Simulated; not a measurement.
# Preparing SiO2 (P3_121) as a host crystal, part 2 of 3

Aim: the runs on the perfect crystal SiO2 (P3_121) that a defect calculation needs first.

Plane-wave PAW DFT, r2SCAN; relaxation of the host's cell and atoms; PAW set soft_1 (the session's first sound run).

So far. Step 3 (Dielectric tensors of the host): The principal values of the electronic dielectric tensor are 2.49, 2.49 and 2.52. The principal values of the static dielectric tensor are 4.64, 4.64 and 4.86.

### 5. Self-consistent run

This step: plane-wave PAW DFT, r2SCAN; single point of the defect-free supercell, a test of its k-points; PAW set soft_1.

System of this step: SiO2 (P3_121). The cell holds 72 atoms: 24 Si and 48 O. Cell: a = 9.842 Å, b = 9.842 Å, c = 10.833 Å, α = 90.0°, β = 90.0°, γ = 120.0°.

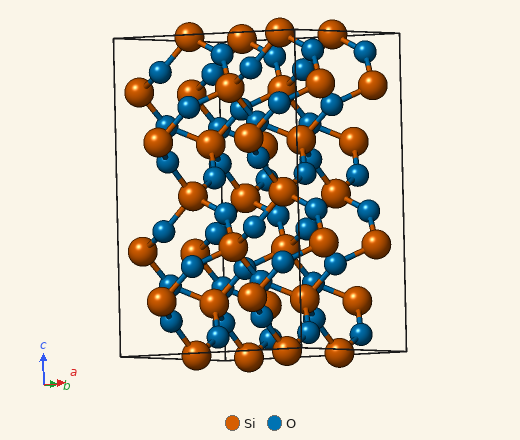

The cell of this step (silicon orange, oxygen blue). Some periodic images of atoms are drawn too.

pristine.sampling/input.yaml reads:

```yaml
crystal:
  lattice:
    - [9.8422041343, 0.0, 0.0]
    - [-4.9211020672, 8.5235988096, 0.0]
    - [0.0, 0.0, 10.8330695259]
  atoms:
    - { symbol: Si, position: [0.2655143582, 0.2655143582, 0.0] }
    - { symbol: Si, position: [0.0, 0.2344856418, 0.3333333334] }
    - { symbol: Si, position: [0.2344856418, 0.0, 0.1666666666] }
    - { symbol: O, position: [0.1345190254, 0.2066064985, 0.3922921182] }
    - { symbol: O, position: [0.2933935015, 0.4279125269, 0.0589587848] }
    - { symbol: O, position: [0.0720874731, 0.3654809746, 0.2256254514] }
    - { symbol: O, position: [0.2066064985, 0.1345190254, 0.1077078818] }
    - { symbol: O, position: [0.3654809746, 0.0720874731, 0.2743745486] }
    - { symbol: O, position: [0.4279125269, 0.2933935015, 0.4410412152] }
    - { symbol: Si, position: [0.2655143582, 0.2655143582, 0.5] }
    - { symbol: Si, position: [0.0, 0.2344856418, 0.8333333333] }
    - { symbol: Si, position: [0.2344856418, 0.0, 0.6666666666] }
    - { symbol: O, position: [0.1345190254, 0.2066064985, 0.8922921182] }
    - { symbol: O, position: [0.2933935015, 0.4279125269, 0.5589587848] }
    - { symbol: O, position: [0.0720874731, 0.3654809746, 0.7256254514] }
    - { symbol: O, position: [0.2066064985, 0.1345190254, 0.6077078818] }
    - { symbol: O, position: [0.3654809746, 0.0720874731, 0.7743745486] }
    - { symbol: O, position: [0.4279125269, 0.2933935015, 0.9410412152] }
    - { symbol: Si, position: [0.2655143582, 0.7655143582, 0.0] }
    - { symbol: Si, position: [0.0, 0.7344856418, 0.3333333334] }
    - { symbol: Si, position: [0.2344856418, 0.5, 0.1666666666] }
    - { symbol: O, position: [0.1345190254, 0.7066064985, 0.3922921182] }
    - { symbol: O, position: [0.2933935015, 0.9279125269, 0.0589587848] }
    - { symbol: O, position: [0.0720874731, 0.8654809746, 0.2256254514] }
    - { symbol: O, position: [0.2066064985, 0.6345190254, 0.1077078818] }
    - { symbol: O, position: [0.3654809746, 0.5720874731, 0.2743745486] }
    - { symbol: O, position: [0.4279125269, 0.7933935015, 0.4410412152] }
    - { symbol: Si, position: [0.2655143582, 0.7655143582, 0.5] }
    - { symbol: Si, position: [0.0, 0.7344856418, 0.8333333333] }
    - { symbol: Si, position: [0.2344856418, 0.5, 0.6666666666] }
    - { symbol: O, position: [0.1345190254, 0.7066064985, 0.8922921182] }
    - { symbol: O, position: [0.2933935015, 0.9279125269, 0.5589587848] }
    - { symbol: O, position: [0.0720874731, 0.8654809746, 0.7256254514] }
    - { symbol: O, position: [0.2066064985, 0.6345190254, 0.6077078818] }
    - { symbol: O, position: [0.3654809746, 0.5720874731, 0.7743745486] }
    - { symbol: O, position: [0.4279125269, 0.7933935015, 0.9410412152] }
    - { symbol: Si, position: [0.7655143582, 0.2655143582, 0.0] }
    - { symbol: Si, position: [0.5, 0.2344856418, 0.3333333334] }
    - { symbol: Si, position: [0.7344856418, 0.0, 0.1666666666] }
    - { symbol: O, position: [0.6345190254, 0.2066064985, 0.3922921182] }
    - { symbol: O, position: [0.7933935015, 0.4279125269, 0.0589587848] }
    - { symbol: O, position: [0.5720874731, 0.3654809746, 0.2256254514] }
    - { symbol: O, position: [0.7066064985, 0.1345190254, 0.1077078818] }
    - { symbol: O, position: [0.8654809746, 0.0720874731, 0.2743745486] }
    - { symbol: O, position: [0.9279125269, 0.2933935015, 0.4410412152] }
    - { symbol: Si, position: [0.7655143582, 0.2655143582, 0.5] }
    - { symbol: Si, position: [0.5, 0.2344856418, 0.8333333333] }
    - { symbol: Si, position: [0.7344856418, 0.0, 0.6666666666] }
    - { symbol: O, position: [0.6345190254, 0.2066064985, 0.8922921182] }
    - { symbol: O, position: [0.7933935015, 0.4279125269, 0.5589587848] }
    - { symbol: O, position: [0.5720874731, 0.3654809746, 0.7256254514] }
    - { symbol: O, position: [0.7066064985, 0.1345190254, 0.6077078818] }
    - { symbol: O, position: [0.8654809746, 0.0720874731, 0.7743745486] }
    - { symbol: O, position: [0.9279125269, 0.2933935015, 0.9410412152] }
    - { symbol: Si, position: [0.7655143582, 0.7655143582, 0.0] }
    - { symbol: Si, position: [0.5, 0.7344856418, 0.3333333334] }
    - { symbol: Si, position: [0.7344856418, 0.5, 0.1666666666] }
    - { symbol: O, position: [0.6345190254, 0.7066064985, 0.3922921182] }
    - { symbol: O, position: [0.7933935015, 0.9279125269, 0.0589587848] }
    - { symbol: O, position: [0.5720874731, 0.8654809746, 0.2256254514] }
    - { symbol: O, position: [0.7066064985, 0.6345190254, 0.1077078818] }
    - { symbol: O, position: [0.8654809746, 0.5720874731, 0.2743745486] }
    - { symbol: O, position: [0.9279125269, 0.7933935015, 0.4410412152] }
    - { symbol: Si, position: [0.7655143582, 0.7655143582, 0.5] }
    - { symbol: Si, position: [0.5, 0.7344856418, 0.8333333333] }
    - { symbol: Si, position: [0.7344856418, 0.5, 0.6666666666] }
    - { symbol: O, position: [0.6345190254, 0.7066064985, 0.8922921182] }
    - { symbol: O, position: [0.7933935015, 0.9279125269, 0.5589587848] }
    - { symbol: O, position: [0.5720874731, 0.8654809746, 0.7256254514] }
    - { symbol: O, position: [0.7066064985, 0.6345190254, 0.6077078818] }
    - { symbol: O, position: [0.8654809746, 0.5720874731, 0.7743745486] }
    - { symbol: O, position: [0.9279125269, 0.7933935015, 0.9410412152] }
basis:
  ecutwfc: 500
  xc_grid: 2
hamiltonian:
  xc: r2scan
  pseudopotentials: { kind: paw, paw: { folder: soft_1 } }
kpoints:
  mp_grid: { grid: [1, 1, 1], shift: [0.25, 0.25, 0.25] }
scf:
  occupations: { method: fermi_dirac, width: 0.01 }
  max_iter: 80
```

Launch:

```sh
dft run input.yaml --threads 8 --pin off --max-ram 22609MiB --backend cpu --events-out ev --progress --plain --runs-dir out
```

Numbers of over 12 decimals in the logs are rounded to 6 here.

Output:

```text
[...]
Crystal: 72 atoms, lattice volume = 908.797 Å³
Basis set: ecut = 500 eV, 23025 PW (Γ), exchange–correlation on 144×144×160 points (8 copies of the dense FFT grid, shifted against one another)
Bands: 264, of which v1, the nominal top of the filled ones, is band 192 counted from 1 (191 counted from 0)
Symmetry: 8 space group operations
k-points: 1
[...]
SCF iter   1: F=—  HF=-42751.397042 eV  |F-HF|=—  |Δ(HF+E_count)|=         —  Δρ=1.31e-1  dr2=1.41e2  dr2_τ=1.64e1  ethr=3.10e-3  ⟨swp⟩=6.0  Hψ=1179  notcnv=0  defer=30
[...]
SCF iter   9: F=-42722.415429 eV  HF=-42722.415429 eV  |F-HF|=1.07e-8  |Δ(HF+E_count)|=   7.17e-8  Δρ=2.72e-6  dr2=4.63e-8  dr2_τ=2.35e-9  ethr=2.37e-10  ⟨swp⟩=3.0  Hψ=559  notcnv=0
SCF 1 converged in 9 iterations: F = -42722.415429 eV  dr2 = 4.63e-8
[...]
SCF converged after 9 iterations
Free energy (F): -42722.415429 eV
[...]
Internal energy: -42722.415429 eV  (E = F + TS)
E sigma→0 (E₀):  -42722.415429 eV
Fermi energy:    5.703655 eV
[...]
```

Elapsed: 10 s, on 8 threads of Arm Neoverse V2, shared host; peak memory 2 GiB.

This step gave:

```yaml
energy_over_dense_mesh: -1.79e-4 eV/atom
```

### 6. Defect free supercell relaxed from its symmetric sites

This cell, the one that will hold the defects, is built from the relaxed host. Its coarser k-points can move the atoms a little, so it is relaxed from the symmetric sites, as the reference for the test of stability.

This step: plane-wave PAW DFT, r2SCAN; relaxation of the defect-free supercell from its symmetric sites; PAW set soft_1.

pristine.symmetric/input.yaml, as its differences from pristine.sampling/input.yaml of step 5:

```diff
@@ -89 +89,12 @@
   max_iter: 80
+output:
+  forces: true
+relax:
+  f_tol: 0.01
+  max_steps: 60
+  escape_saddle: false
+checkpoint:
+  write: "../pristine.symmetric.run"
+  compress: false
+  write_wavefunctions: false
+  write_every: 100000
```

Output:

```text
[...]
Crystal: 72 atoms, lattice volume = 908.797 Å³
Basis set: ecut = 500 eV, 23025 PW (Γ), exchange–correlation on 144×144×160 points (8 copies of the dense FFT grid, shifted against one another)
Bands: 264, of which v1, the nominal top of the filled ones, is band 192 counted from 1 (191 counted from 0)
Symmetry: 8 space group operations
k-points: 1
[...]
SCF iter   1: F=—  HF=-42751.397042 eV  |F-HF|=—  |Δ(HF+E_count)|=         —  Δρ=1.31e-1  dr2=1.41e2  dr2_τ=1.64e1  ethr=3.10e-3  ⟨swp⟩=6.0  Hψ=1179  notcnv=0  defer=30
[...]
SCF iter   8: F=-42722.415428 eV  HF=-42722.415429 eV  |F-HF|=4.70e-7  |Δ(HF+E_count)|=   4.41e-6  Δρ=1.39e-5  dr2=1.29e-6  dr2_τ=5.75e-8  ethr=6.51e-10  ⟨swp⟩=3.0  Hψ=978  notcnv=0
SCF 1 converged in 8 iterations: F = -42722.415428 eV  dr2 = 1.29e-6
[...]
relax step   1: F+E_penalty+E_count = -42722.41542815 eV  Δ(F+E_penalty+E_count) = +0.000e0 eV  max|allowed force component| = 5.775e-3 eV/Å  Δτ_max = 0.0000 Å  (8 SCF iters, dr2 threshold 2.50e-6 eV, accepted)
[...]
SCF iter   3: F=-42722.415429 eV  HF=-42722.415429 eV  |F-HF|=6.21e-8  |Δ(HF+E_count)|=   9.60e-8  Δρ=2.05e-6  dr2=5.56e-8  dr2_τ=1.55e-9  ethr=2.60e-11  ⟨swp⟩=4.0  Hψ=626  notcnv=0
SCF 2 converged in 3 iterations: F = -42722.415429 eV  dr2 = 5.56e-8
relax step   2: F+E_penalty+E_count = -42722.41542870 eV  Δ(F+E_penalty+E_count) = -5.538e-7 eV  max|allowed force component| = 5.827e-3 eV/Å  Δτ_max = 0.0000 Å  (3 SCF iters, accepted)
[...]
SCF iter   2: F=-42722.415429 eV  HF=-42722.415429 eV  |F-HF|=2.80e-8  |Δ(HF+E_count)|=   3.74e-8  Δρ=1.33e-6  dr2=2.48e-8  dr2_τ=5.35e-10  ethr=1.44e-11  ⟨swp⟩=3.0  Hψ=581  notcnv=0
SCF 3 converged in 2 iterations: F = -42722.415429 eV  dr2 = 2.48e-8
SCF converged after 2 iterations
Free energy (F): -42722.415429 eV
[...]
Internal energy: -42722.415429 eV  (E = F + TS)
E sigma→0 (E₀):  -42722.415429 eV
Fermi energy:    5.703646 eV
[...]
--- Forces (eV/Å), atoms counted from 1 ---
  atom   1  Si     0.00134677     0.00193437     0.00000967
  atom   2  Si     0.00185193     0.00170788     0.00181456
  atom   3  Si     0.00013228     0.00238948    -0.00192853
  atom   4  O     -0.00259788    -0.00105305    -0.00574917
  atom   5  O      0.00261662     0.00132058    -0.00170434
  atom   6  O     -0.00000425    -0.00428441    -0.00202659
  atom   7  O      0.00076954    -0.00289261     0.00582734
  atom   8  O     -0.00392564    -0.00172142     0.00181812
  atom   9  O     -0.00026897     0.00246328     0.00193798
  atom  10  Si     0.00134677     0.00193437     0.00000967
  atom  11  Si     0.00185193     0.00170788     0.00181456
  atom  12  Si     0.00013228     0.00238948    -0.00192853
  atom  13  O     -0.00259788    -0.00105305    -0.00574917
  atom  14  O      0.00261662     0.00132058    -0.00170434
  atom  15  O     -0.00000425    -0.00428441    -0.00202659
  atom  16  O      0.00076954    -0.00289261     0.00582734
  atom  17  O     -0.00392564    -0.00172142     0.00181812
  atom  18  O     -0.00026897     0.00246328     0.00193798
  atom  19  Si     0.00134677     0.00193437     0.00000967
  atom  20  Si     0.00185193     0.00170788     0.00181456
  atom  21  Si     0.00013228     0.00238948    -0.00192853
  atom  22  O     -0.00259788    -0.00105305    -0.00574917
  atom  23  O      0.00261662     0.00132058    -0.00170434
  atom  24  O     -0.00000425    -0.00428441    -0.00202659
  atom  25  O      0.00076954    -0.00289261     0.00582734
  atom  26  O     -0.00392564    -0.00172142     0.00181812
  atom  27  O     -0.00026897     0.00246328     0.00193798
  atom  28  Si     0.00134677     0.00193437     0.00000967
  atom  29  Si     0.00185193     0.00170788     0.00181456
  atom  30  Si     0.00013228     0.00238948    -0.00192853
  atom  31  O     -0.00259788    -0.00105305    -0.00574917
  atom  32  O      0.00261662     0.00132058    -0.00170434
  atom  33  O     -0.00000425    -0.00428441    -0.00202659
  atom  34  O      0.00076954    -0.00289261     0.00582734
  atom  35  O     -0.00392564    -0.00172142     0.00181812
  atom  36  O     -0.00026897     0.00246328     0.00193798
  atom  37  Si     0.00134677     0.00193437     0.00000967
  atom  38  Si     0.00185193     0.00170788     0.00181456
  atom  39  Si     0.00013228     0.00238948    -0.00192853
  atom  40  O     -0.00259788    -0.00105305    -0.00574917
[...]
atom  61  O      0.00076954    -0.00289261     0.00582734
  atom  62  O     -0.00392564    -0.00172142     0.00181812
  atom  63  O     -0.00026897     0.00246328     0.00193798
  atom  64  Si     0.00134677     0.00193437     0.00000967
  atom  65  Si     0.00185193     0.00170788     0.00181456
  atom  66  Si     0.00013228     0.00238948    -0.00192853
  atom  67  O     -0.00259788    -0.00105305    -0.00574917
  atom  68  O      0.00261662     0.00132058    -0.00170434
  atom  69  O     -0.00000425    -0.00428441    -0.00202659
  atom  70  O      0.00076954    -0.00289261     0.00582734
  atom  71  O     -0.00392564    -0.00172142     0.00181812
  atom  72  O     -0.00026897     0.00246328     0.00193798
  max |Σ_I F_I| component: 1.09e-3 eV/Å
--- Relaxed structure (2 steps of the walk, 2 accepted, 0 SCFs on fresh bases) ---
  F+E_penalty+E_count = -42722.41542870 eV   max|allowed force component| = 5.827e-3 eV/Å
  atoms:
    - { symbol: Si, position: [0.2655143582, 0.265514, 4.1376367353436905e-17] }
    - { symbol: Si, position: [1.3877787807814457e-17, 0.2344856418, 0.333333] }
    - { symbol: Si, position: [0.234486, 0, 0.166667] }
    - { symbol: O, position: [0.1345190254, 0.206606, 0.392292] }
    - { symbol: O, position: [0.293394, 0.427913, 0.058959] }
    - { symbol: O, position: [0.072087, 0.3654809746, 0.225625] }
    - { symbol: O, position: [0.2066064985, 0.1345190254, 0.107708] }
    - { symbol: O, position: [0.3654809746, 0.0720874731, 0.274375] }
    - { symbol: O, position: [0.427913, 0.2933935015, 0.441041] }
    - { symbol: Si, position: [0.2655143582, 0.265514, 0.5] }
    - { symbol: Si, position: [1.3877787807814457e-17, 0.2344856418, 0.833333] }
    - { symbol: Si, position: [0.234486, 0, 0.666667] }
    - { symbol: O, position: [0.1345190254, 0.206606, 0.892292] }
    - { symbol: O, position: [0.293394, 0.427913, 0.558959] }
    - { symbol: O, position: [0.072087, 0.3654809746, 0.725625] }
    - { symbol: O, position: [0.2066064985, 0.1345190254, 0.607708] }
    - { symbol: O, position: [0.3654809746, 0.0720874731, 0.774375] }
    - { symbol: O, position: [0.427913, 0.2933935015, 0.941041] }
    - { symbol: Si, position: [0.265514, 0.765514, 4.1376367353436905e-17] }
    - { symbol: Si, position: [-5.551115123125783e-17, 0.7344856418, 0.333333] }
    - { symbol: Si, position: [0.234486, 0.5, 0.166667] }
    - { symbol: O, position: [0.1345190254, 0.7066064985, 0.392292] }
    - { symbol: O, position: [0.293394, 0.927913, 0.058959] }
    - { symbol: O, position: [0.072087, 0.865481, 0.225625] }
    - { symbol: O, position: [0.206606, 0.634519, 0.107708] }
    - { symbol: O, position: [0.365481, 0.5720874731, 0.274375] }
    - { symbol: O, position: [0.427913, 0.7933935015, 0.441041] }
    - { symbol: Si, position: [0.265514, 0.765514, 0.5] }
    - { symbol: Si, position: [-5.551115123125783e-17, 0.7344856418, 0.833333] }
    - { symbol: Si, position: [0.234486, 0.5, 0.666667] }
    - { symbol: O, position: [0.1345190254, 0.7066064985, 0.892292] }
    - { symbol: O, position: [0.293394, 0.927913, 0.558959] }
    - { symbol: O, position: [0.072087, 0.865481, 0.725625] }
    - { symbol: O, position: [0.206606, 0.634519, 0.607708] }
    - { symbol: O, position: [0.365481, 0.5720874731, 0.774375] }
    - { symbol: O, position: [0.427913, 0.7933935015, 0.941041] }
    - { symbol: Si, position: [0.7655143582, 0.265514, 4.1376367353436905e-17] }
    - { symbol: Si, position: [0.5, 0.234486, 0.333333] }
    - { symbol: Si, position: [0.734486, 0.0, 0.166667] }
    - { symbol: O, position: [0.6345190254, 0.2066064985, 0.392292] }
    - { symbol: O, position: [0.793394, 0.427913, 0.058959] }
    - { symbol: O, position: [0.5720874731, 0.3654809746, 0.225625] }
    - { symbol: O, position: [0.706606, 0.1345190254, 0.107708] }
    - { symbol: O, position: [0.8654809746, 0.0720874731, 0.274375] }
    - { symbol: O, position: [0.9279125269, 0.293394, 0.441041] }
    - { symbol: Si, position: [0.7655143582, 0.265514, 0.5] }
    - { symbol: Si, position: [0.5, 0.234486, 0.833333] }
    - { symbol: Si, position: [0.734486, 0.0, 0.666667] }
    - { symbol: O, position: [0.6345190254, 0.2066064985, 0.892292] }
    - { symbol: O, position: [0.793394, 0.427913, 0.558959] }
    - { symbol: O, position: [0.5720874731, 0.3654809746, 0.725625] }
    - { symbol: O, position: [0.706606, 0.1345190254, 0.607708] }
    - { symbol: O, position: [0.8654809746, 0.0720874731, 0.774375] }
    - { symbol: O, position: [0.9279125269, 0.293394, 0.941041] }
    - { symbol: Si, position: [0.765514, 0.765514, 4.1376367353436905e-17] }
    - { symbol: Si, position: [0.5, 0.7344856418, 0.333333] }
    - { symbol: Si, position: [0.734486, 0.500000, 0.166667] }
    - { symbol: O, position: [0.634519, 0.7066064985, 0.392292] }
    - { symbol: O, position: [0.793394, 0.9279125269, 0.058959] }
    - { symbol: O, position: [0.5720874731, 0.8654809746, 0.225625] }
    - { symbol: O, position: [0.7066064985, 0.6345190254, 0.107708] }
    - { symbol: O, position: [0.865481, 0.5720874731, 0.274375] }
    - { symbol: O, position: [0.927913, 0.7933935015, 0.441041] }
    - { symbol: Si, position: [0.765514, 0.765514, 0.5] }
    - { symbol: Si, position: [0.5, 0.7344856418, 0.833333] }
    - { symbol: Si, position: [0.734486, 0.500000, 0.666667] }
    - { symbol: O, position: [0.634519, 0.7066064985, 0.892292] }
    - { symbol: O, position: [0.793394, 0.9279125269, 0.558959] }
    - { symbol: O, position: [0.5720874731, 0.8654809746, 0.725625] }
    - { symbol: O, position: [0.7066064985, 0.6345190254, 0.607708] }
    - { symbol: O, position: [0.865481, 0.5720874731, 0.774375] }
    - { symbol: O, position: [0.927913, 0.7933935015, 0.941041] }
```

Wall time 19 s (8 threads); peak memory 2 GiB.

Hardly anything moved in the relaxation; the energy changed by under 0.2 meV an atom.

[end of part 2 of 3]

[Logs are printed without paths, hosts, clocks, repeated set-up lines and the standing remarks that a program may print on its own settings, such as how far it seeks lower states.]

[Hosts, paths, dates, database ids (printed as entryN), source tags and the programs' standing remarks are cut or masked in the printed files.]

[Runs of the host that timed out are not shown.]

[For some hosts the program warned that the k-mesh of the response run may be too coarse for force constants and the static dielectric constant; such warnings are not always shown.]
